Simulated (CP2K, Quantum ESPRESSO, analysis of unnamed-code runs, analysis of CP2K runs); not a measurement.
**I_i (8-fold void) in KI (Fm-3m): levels and formation energies (CP2K)**

Question: at which Fermi levels does I_i (8-fold void) in KI (Fm-3m) change its charge? Model: a cell of 64 host atoms with 1 I put in.

Program: CP2K 2026.2. Level of theory: CP2K Gaussian and plane waves DFT, PBEsol, SR-DZVP basis, GTH potentials; charged supercells in a uniform background, point-charge correction with alignment at far sites; the defect is named by its starting site, which the atom put in leaves on relaxing, at some charges or all; energies and band edges count from a defect-free reference that was run again at each level. Results are calculated unless marked as measured.

## 1. Starting point

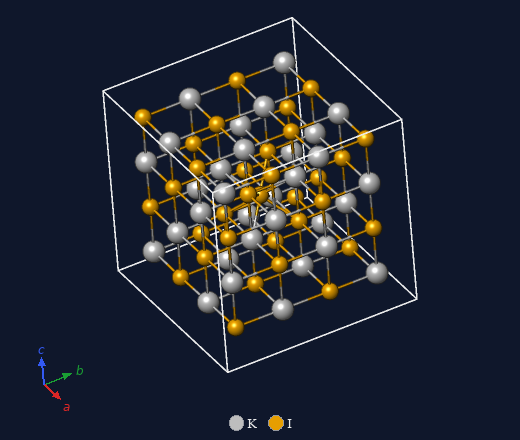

The starting structure, seen from a free direction (potassium light grey, iodine orange).

The cell holds 65 atoms: 32 K and 33 I. Cell: a = 14.170 Å, b = 14.170 Å, c = 14.170 Å, α = 90.0°, β = 90.0°, γ = 90.0°. It derives from KI (space group Fm-3m). Nearest the centre at fractional (0.376, 0.375, 0.376): I65 at 0.00 Å, K57 at 3.03 Å, I31 at 3.03 Å, K34 at 3.04 Å, I46 at 3.05 Å, K12 at 3.06 Å, I53 at 3.07 Å, I8 at 3.07 Å.

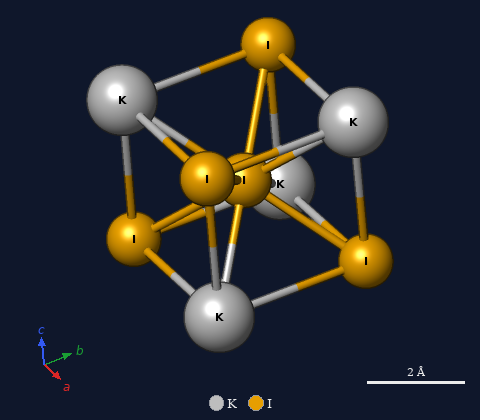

The atoms within 5 Å of the centre.

The host's dielectric constants go in as inputs: 2.96 for the electrons alone, 5.51 with the ions, from a response run on this crystal (DFPT, PBEsol, Quantum ESPRESSO) at that run's own cell.

The cell's shortest repeat is 14.2 Å.

The lattice is that of the generated start and is not relaxed at this level, so the cell is under some stress. The defect cells started from host positions that belonged to a slightly different cell and were relaxed from there (far atoms can keep part of that offset, which is not corrected); the defect-free reference was therefore run again, with its atoms relaxed in this cell from the symmetric sites after random displacements of about 0.02 Å, and all energies, band edges, site potentials and the largest displacements by state count from it. The distances above are those of the first positions.

## 2. Band edges

Levels are counted from the valence top, which comes from the defect-free supercell, zone centre alone; the energy of the host comes from the defect-free supercell at the defects' own k-points, so that the host's part of the sampling error cancels.

The reference run again (same program, basis, grids and k-point as the defect cells; input and log not shown here) gives a total energy of -34599.587 eV, 0.049 eV below the mismatched cell, a highest filled level at 0.319 eV and a lowest empty one at 4.030 eV on its own zero.

The gap at this level is 3.71 eV.

Test of the sampling: at the zone centre alone the host's energy lies 4 meV an atom above its value on a dense mesh of the primitive cell, both taken in plane waves, close enough for the relaxations.

## 3. Relaxing each charge state

Each state starts from the atoms near the defect displaced at random, so that no symmetry of the ideal site is imposed. An odd electron count needs spin polarisation, and the total moment is held fixed to keep the state apart from its neighbours in spin. Charge −1 is shown in full.

defect.inp

```
&GLOBAL
  PROJECT defect
  RUN_TYPE GEO_OPT
  PRINT_LEVEL LOW
&END GLOBAL
&FORCE_EVAL
  METHOD QS
  &DFT
    BASIS_SET_FILE_NAME BASIS_MOLOPT
    POTENTIAL_FILE_NAME GTH_POTENTIALS
    CHARGE -1
    &MGRID
      CUTOFF 500
      REL_CUTOFF 45
      NGRIDS 5
    &END MGRID
    &QS
      METHOD GPW
      EPS_DEFAULT 1.0E-10
      EXTRAPOLATION USE_PREV_P
    &END QS
    &SCF
      SCF_GUESS ATOMIC
      EPS_SCF 1.0E-5
      MAX_SCF 150
      ADDED_MOS 16
      CHOLESKY OFF
      EPS_EIGVAL 1.0E-7
      &DIAGONALIZATION ON
        ALGORITHM STANDARD
      &END DIAGONALIZATION
      &MIXING ON
        METHOD BROYDEN_MIXING
        ALPHA 0.4
        BETA 1.5
        NBUFFER 8
      &END MIXING
      &SMEAR ON
        METHOD FERMI_DIRAC
        ELECTRONIC_TEMPERATURE [K] 116.045
      &END SMEAR
    &END SCF
    &XC
      &XC_FUNCTIONAL
        &GGA_X_PBE_SOL
        &END GGA_X_PBE_SOL
        &GGA_C_PBE_SOL
        &END GGA_C_PBE_SOL
      &END XC_FUNCTIONAL
    &END XC
    &PRINT
      &KPOINTS ON
      &END KPOINTS
      &MULLIKEN ON
        &EACH
          QS_SCF 0
          GEO_OPT 0
          CELL_OPT 0
          MD 0
        &END EACH
        ADD_LAST NUMERIC
      &END MULLIKEN
      &MO ON
        ENERGIES T
        OCCUPATION_NUMBERS T
        &EACH
          QS_SCF 0
          GEO_OPT 0
          CELL_OPT 0
          MD 0
        &END EACH
        ADD_LAST NUMERIC
      &END MO
      &E_DENSITY_CUBE ON
        STRIDE 2 2 2
        &EACH
          QS_SCF 0
          GEO_OPT 0
          CELL_OPT 0
          MD 0
        &END EACH
        ADD_LAST NUMERIC
      &END E_DENSITY_CUBE
      &V_HARTREE_CUBE ON
        STRIDE 2 2 2
        &EACH
          QS_SCF 0
          GEO_OPT 0
          CELL_OPT 0
          MD 0
        &END EACH
        ADD_LAST NUMERIC
      &END V_HARTREE_CUBE
    &END PRINT
  &END DFT
  &SUBSYS
    &CELL
      A 14.1697424000 0.0000000000 0.0000000000
      B 0.0000000000 14.1697424000 0.0000000000
      C 0.0000000000 0.0000000000 14.1697424000
      PERIODIC XYZ
    &END CELL
    &COORD
      K   0.0178175719 0.0195510563 0.0326369625
      K   0.0281665719 3.5514390563 3.5628409625
      K   3.5569425719 0.0208330563 3.5327689625
      K   3.5620135719 3.5172890563 0.0304639625
      I   0.0349935719 0.0353250563 3.5565239625
      I   0.0345935719 3.5382370562 0.0326909625
      I   3.5467405719 -0.0164359437 0.0144899625
      I   3.5739725562 3.5323591040 3.6080759850
      K   0.0140245719 0.0099700563 7.0825309625
      K   0.0165765719 3.5693620563 10.6165219625
      K   3.5527815719 0.0080090563 10.5911719625
      K   3.5838343659 3.5565787864 7.0480263372
      I   0.0226615719 0.0402610563 10.6038179625
      I   0.0296195719 3.5503070562 7.0937109625
      I   3.5373185719 0.0077910563 7.0591479625
      I   3.5441495719 3.5395010563 10.6155439625
      K   0.0494955719 7.0674670563 0.0317649625
      K   0.0188385719 10.6174910562 3.5485829625
      K   3.5385582079 7.0469174617 3.5640360458
      K   3.5594855719 10.5711050562 0.0057439625
      I   0.0356815719 7.0877870562 3.5532499625
      I   0.0249495719 10.5983650562 0.0124749625
      I   3.5717105719 7.0560150562 -0.0075350375
      I   3.5332115719 10.5886690562 3.5281229625
      K   0.0240615719 7.0780940563 7.0925779625
      K   0.0153285719 10.6243320563 10.5955749625
      K   3.5502355719 7.0744990563 10.5740319625
      K   3.5537265719 10.5875390562 7.0497379625
      I   0.0286785719 7.0989410562 10.6222949625
      I   0.0198825719 10.5936900562 7.0677809625
      I   3.5824204127 7.0991784300 7.0474456671
      I   3.5438135719 10.5951770562 10.5798589625
      K   7.0800005719 0.0058330563 0.0262779625
      K   7.0982749100 3.5384652875 3.5333251917
      K   10.6073225719 0.0478800563 3.5718349625
      K   10.5882675719 3.5501860563 0.0165829625
      I   7.0768615719 0.0406980563 3.5522049625
      I   7.0681985719 3.5340440563 0.0426259625
      I   10.6014475719 0.0192710563 0.0457719625
      I   10.6049275719 3.5807280563 3.5519829625
      K   7.0571925719 0.0375690563 7.0786109625
      K   7.0667085719 3.5503980563 10.6072039625
      K   10.6132425719 0.0256010563 10.6115459625
      K   10.6184075719 3.5739150563 7.0734599625
      I   7.0794155719 0.0299470563 10.6009639625
      I   7.1347662005 3.5595744219 7.0947837351
      I   10.5865095719 0.0435380563 7.0852969625
      I   10.5965985719 3.5567330563 10.5923319625
      K   7.0847725719 7.0711450563 0.0286999625
      K   7.0584435719 10.6186780562 3.5453539625
      K   10.6180605719 7.1019110563 3.5571229625
      K   10.6212125719 10.5862140562 0.0319219625
      I   7.0362926380 7.0862840883 3.5726993999
      I   7.1004485719 10.5931740562 0.0213279625
      I   10.6089595719 7.0658460563 0.0207519625
      I   10.6045035719 10.6200220562 3.5607249625
      K   7.1078303082 7.0904033666 7.0475462314
      K   7.0734465719 10.6118250562 10.5987079625
      K   10.6024085719 7.0777880563 10.6109259625
      K   10.5833815719 10.6113390562 7.0787919625
      I   7.0644475719 7.0766220562 10.6030649625
      I   7.0646885719 10.6172270562 7.0687549625
      I   10.5963825719 7.0891590562 7.0929859625
      I   10.5912925719 10.6009540562 10.5992269625
      I   5.3740794203 5.3182382075 5.3206113126
    &END COORD
    &KIND K
      BASIS_SET DZVP-MOLOPT-SR-GTH-q9
      POTENTIAL GTH-PBE-q9
    &END KIND
    &KIND I
      BASIS_SET DZVP-MOLOPT-SR-GTH-q7
      POTENTIAL GTH-PBE-q7
    &END KIND
    &PRINT
      &ATOMIC_COORDINATES ON
      &END ATOMIC_COORDINATES
      &CELL ON
      &END CELL
    &END PRINT
  &END SUBSYS
  &PRINT
    &FORCES ON
    &END FORCES
  &END PRINT
&END FORCE_EVAL
&MOTION
  &GEO_OPT
    OPTIMIZER BFGS
    MAX_ITER 80
    MAX_FORCE [eV*angstrom^-1] 0.04
    RMS_FORCE [eV*angstrom^-1] 0.04
    MAX_DR 5.0E-2
    RMS_DR 3.0E-2
  &END GEO_OPT
  &PRINT
    &TRAJECTORY ON
    &END TRAJECTORY
    &CELL ON
    &END CELL
    &FORCES ON
    &END FORCES
    &RESTART OFF
    &END RESTART
    &RESTART_HISTORY OFF
    &END RESTART_HISTORY
  &END PRINT
&END MOTION
```

Command:

```
$ OMP_NUM_THREADS=1 cp2k.psmp -i defect.inp -o defect.out
```

Numbers of over 12 decimals in the logs are rounded to 6 here.

Log:

```text
CP2K| version string:                                       CP2K version 2026.2
 CP2K| Input file name                                                defect.inp

[...]
GLOBAL| Basis set file name                                        BASIS_MOLOPT
 GLOBAL| Potential file name                                      GTH_POTENTIALS
[...]
GLOBAL| Project name                                                     defect
 GLOBAL| Run type                                                        GEO_OPT
[...]
GLOBAL| Total number of message passing processes                             1
 GLOBAL| Number of threads for this process                                    1
[...]
CELL| Volume [angstrom^3]:                                          2845.023546
 CELL| Vector a [angstrom]:      14.170     0.000     0.000   |a| =    14.169742
 CELL| Vector b [angstrom]:       0.000    14.170     0.000   |b| =    14.169742
 CELL| Vector c [angstrom]:       0.000     0.000    14.170   |c| =    14.169742
 CELL| Angle (b,c), alpha [degree]:                                    90.000000
 CELL| Angle (a,c), beta  [degree]:                                    90.000000
 CELL| Angle (a,b), gamma [degree]:                                    90.000000
 CELL| Numerically orthorhombic:                                             YES
 CELL| Periodicity                                                           XYZ

[...]
TOTAL NUMBERS AND MAXIMUM NUMBERS

  Total number of            - Atomic kinds:                                   2
                             - Atoms:                                         65
[...]
Electronic entropic energy:                                  -0.000000
  Fermi energy:                                                 0.140582

  Total energy:                                             -1282.836245
  Total energy (extrapolated to T->0):                      -1282.836245

 MO| EIGENVALUES AND OCCUPATION NUMBERS
 MO|
 MO|  Index      Eigenvalue [a.u.]        Eigenvalue [eV]             Occupation
 [... lower levels ...]
 MO|    251               0.016262               0.442521               2.000000
 MO|    252               0.016545               0.450225               2.000000
 MO|    253               0.016637               0.452710               2.000000
[...]
MO|    275               0.223722               6.087793               0.000000
 MO|    276               0.223781               6.089385               0.000000
 MO| Sum:                                                             520.000000
 MO| E(Fermi):            0.140582 a.u.          3.825436 eV
 MO| Band gap:            0.095422 a.u.          2.596569 eV

 The electron density is written in Cube    file format to the file:

 defect-ELECTRON_DENSITY-1_7.cube

 !-----------------------------------------------------------------------------!
                     Mulliken Population Analysis

 #  Atom  Element  Kind  Atomic population                           Net charge
       1     K        1          8.517751                              0.482249
       2     K        1          8.576687                              0.423313
       3     K        1          8.575094                              0.424906
[...]
64     I        2          7.477694                             -0.477694
      65     I        2          7.409362                             -0.409362
 # Total charge                            520.000000                 -1.000000

 !-----------------------------------------------------------------------------!

 ENERGY| Total FORCE_EVAL ( QS ) energy [hartree]          -1282.836245
```

Elapsed: 20 min, on 1 thread of Arm Neoverse V2, shared host; peak memory 4.6 GiB.

The steps and moves of this run count from the displaced start.

Relaxation path:

| step | energy less that of the first step (eV) |
| --- | --- |
| 0 | 0.0000 |
| 1 | -2.4779 |
| 2 | -3.1195 |
| 3 | -3.3258 |
| 4 | -3.4257 |
| 5 | -3.4571 |
| 6 | -3.4698 |
| 7 | -3.4785 |

The atoms that moved most (Å):

```
atom      dx      dy      dz  length
 I53   0.439   0.416  -0.429   0.742
  I8  -0.419  -0.391  -0.439   0.721
 I31  -0.425   0.377   0.404   0.697
 I46   0.373  -0.410   0.402   0.685
 K12  -0.106  -0.098   0.110   0.181
 K57   0.071   0.091   0.111   0.160
 K28  -0.033   0.141   0.030   0.148
 K19  -0.063   0.092  -0.093   0.146
```

Neighbours of I65 at the end:

```
atom  distance (Å)
 K34         3.199
 K57         3.203
 K12         3.205
 K19         3.211
 I46         3.746
 I31         3.751
 I53         3.756
  I8         3.756
```

Energies on the run's own zero. States near gap, by row:

```csv
spin,k,band,energy (eV),filled by count
both,0,256,0.5313,1
both,0,257,0.6136,1
both,0,258,1.505,1
both,0,259,1.514,1
both,0,260,1.541,1
both,0,261,4.137,0
both,0,262,5.438,0
both,0,263,5.44,0
both,0,264,5.506,0
```

The states that were run, at the zone centre alone, on 1 thread of Arm Neoverse V2, shared host:

| charge | moment (μB) | outcome | structures computed | largest displacement of a host atom from its site (Å) | lowest empty less highest filled level (eV) | time |
| --- | --- | --- | --- | --- | --- | --- |
| 0 | 1 | crashed | - | - | - | 16 s |
| +1 | 2 | crashed | - | - | - | 11 s |
| −1 | 0 | converged | 8 | 0.71 | 2.60 | 20 min |
| +1 | 0 | converged | 19 | 0.72 | 1.39 | 56 min |

Against the host's sites the lattice moves most at charge +1 (0.72 Å); the smallest move among the states is 0.71 Å.

At charge +1 the atom put in ends 1.65 Å from where it was put, so the defect's name tells the start alone.

## 4. Corrections and levels

A charged cell interacts with its images and the background. The point-charge term, screened by the static dielectric constant, takes that out, and the potential far from the defect is aligned with the host's. Chemical potentials: I (solid I2 (Cmce)) and K (bcc), run alike.

By state, in eV; the first energy still holds the atoms taken out or put in:

| charge | moment (μB) | energy over the host, electrons at the valence top | point-charge term | potential shift at far sites | its spread | correction |
| --- | --- | --- | --- | --- | --- | --- |
| −1 | 0 | -308.485 | 0.262 | 0.128 | 0.018 | 0.134 |
| +1 | 0 | -311.259 | 0.262 | 0.088 | 0.048 | 0.349 |

Potentials at atomic sites for charge −1, some of the atoms; distances and the model charge refer to the site on which the defect was built:

```
atom  distance from that site (Å)  potential less the host's (eV)  point-charge model (eV)
 K12                        3.192                           0.237                    0.314
  I8                        3.759                           0.586                    0.197
 I37                        5.901                          -0.057                   -0.010
 I38                        5.920                          -0.054                   -0.011
 K44                        5.974                           0.153                   -0.013
  K4                        5.998                           0.152                   -0.015
 K60                        7.720                           0.022                   -0.088
 K18                        7.748                           0.023                   -0.089
 I29                        7.783                           0.059                   -0.090
  I6                        7.800                           0.057                   -0.090
  K1                        9.190                          -0.018                   -0.128
```

Over the charge states the far sites scatter by a standard deviation of up to 0.05 eV about the model once its mean shift is taken off, which is the uncertainty of the alignment.

Limit set by the element alone; other compounds of these elements are not counted. Chemical potentials from the elements' reference states: I 0.00 eV, K -3.04 eV. Formation energies (I-rich), with the Fermi level at the valence top and at the conduction bottom (gap 3.71 eV):

| charge | at valence top (eV) | at conduction bottom (eV) | correction included (eV) |
| --- | --- | --- | --- |
| +1 | 0.30 | 4.01 | 0.35 |
| −1 | 2.86 | -0.85 | 0.13 |

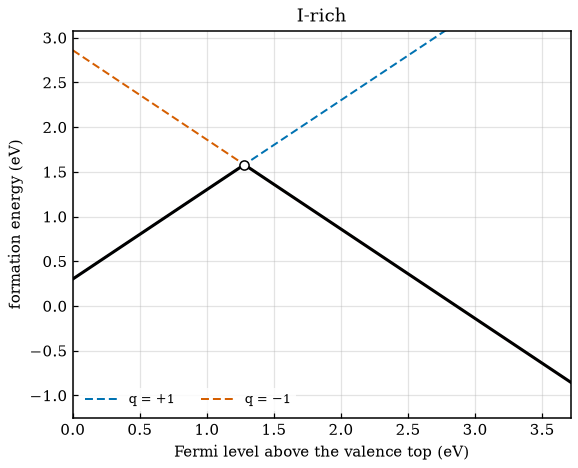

Formation energy against Fermi level; the thick line follows the lowest charge state and circles mark the transition levels.

Limit set by the element alone; other compounds of these elements are not counted. Chemical potentials from the elements' reference states: K 0.00 eV, I -3.04 eV. Formation energy by charge state (K-rich; gap 3.71 eV):

```
charge  at valence top (eV)  at conduction bottom (eV)  correction included (eV)
    +1                 3.34                       7.05                      0.35
    −1                 5.90                       2.19                      0.13
```

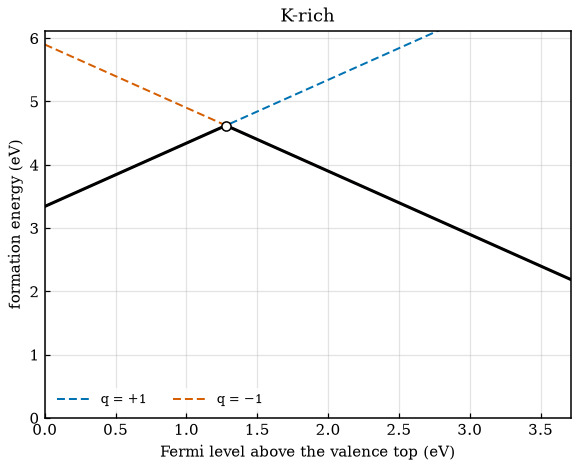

Formation energy against Fermi level; the thick line follows the lowest charge state and circles mark the transition levels.

So at this level: (+1/−1) at 1.28 eV (1.39 without the correction), in a gap of 3.71 eV. Charge 0 was not obtained, so a level that spans it is only the mean of those that it hides. At the zone centre alone a defect band is sampled at one point, which in cells of this size can move these levels by tenths of an eV or more.

The charge transition levels (eV, zero at the valence-band top of the host):

|  | conduction bottom | valence top |
| --- | --- | --- |
| I_i (8-fold void) | 3.71 | 0.00 |

|  | level | energy (eV) |
| --- | --- | --- |
| I_i (8-fold void) | (+1/−1) | 1.28 |

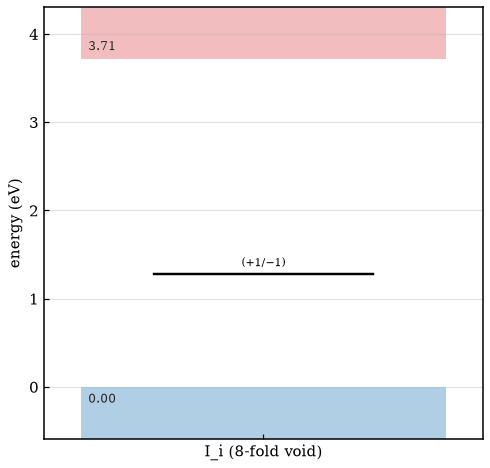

Charge transition levels. Shaded: valence and conduction bands.

## 5. Summary of results

* gap of the host (CP2K, PBEsol): 3.71 eV
* level (plus 1/minus 1), CP2K, PBEsol, SR-DZVP, Γ: 1.28 eV above the valence top

**Reading.** At the level trusted most (CP2K, PBEsol, SR-DZVP, Γ) the charge changes at 1.28 eV (+1/−1) above the valence top, in a gap of 3.71 eV. Charge 0 was not obtained at that level, so a level that spans it is only the mean of the two that it hides, and no sign that this charge is unstable. Of the charges placed (−1 and +1), the lowest changes at 1.28 eV (+1/−1) above the valence top, in a gap of 3.71 eV. Run too, but set aside: CP2K, HSE06, UZH-DZVP, ADMM, Γ (with potassium this set-up gives total energies about 60 eV a K atom above the first level, unlike all other elements run alike, and the cause was not found). CP2K warns that the screened exchange reaches further than half the cell and that total energies may suffer; neither this nor the small auxiliary basis was tested against a larger cell or plane waves, so the hybrid's gap and levels are rough. Not obtained: charge 0 with moment 1 μB (crashed) and charge +1 with moment 2 μB (crashed). The formation energy turns negative for some Fermi levels (I-rich), which would push the Fermi level away from there. Only the charges −1 and +1 were placed; others may be stable too. Keep in mind: PBEsol makes the gap too small and tends to spread out bound carriers; spin–orbit coupling, which can matter with heavy atoms, is left out.

[Logs are printed without paths, hosts, clocks, repeated set-up lines and the standing remarks that a program may print on its own settings, such as how far it seeks lower states.]

[Hosts, paths, dates, database ids (printed as entryN), source tags and the programs' standing remarks are cut or masked in the printed files.]

[For some hosts the program warned that the k-mesh of the response run may be too coarse for force constants and the static dielectric constant; such warnings are not shown here.]

[Charge tables in the logs are Mulliken or Hirshfeld populations, whose sizes and signs can differ; where basis functions stand at a vacancy, SIESTA counts their charge against the missing atom's valence.]

[In relaxation paths of CP2K, step 0 can be the structure after the first move, since the trajectory file begins there, and the last row can be the final structure solved once more.]

[This study's Quantum ESPRESSO runs used version 7.5.]
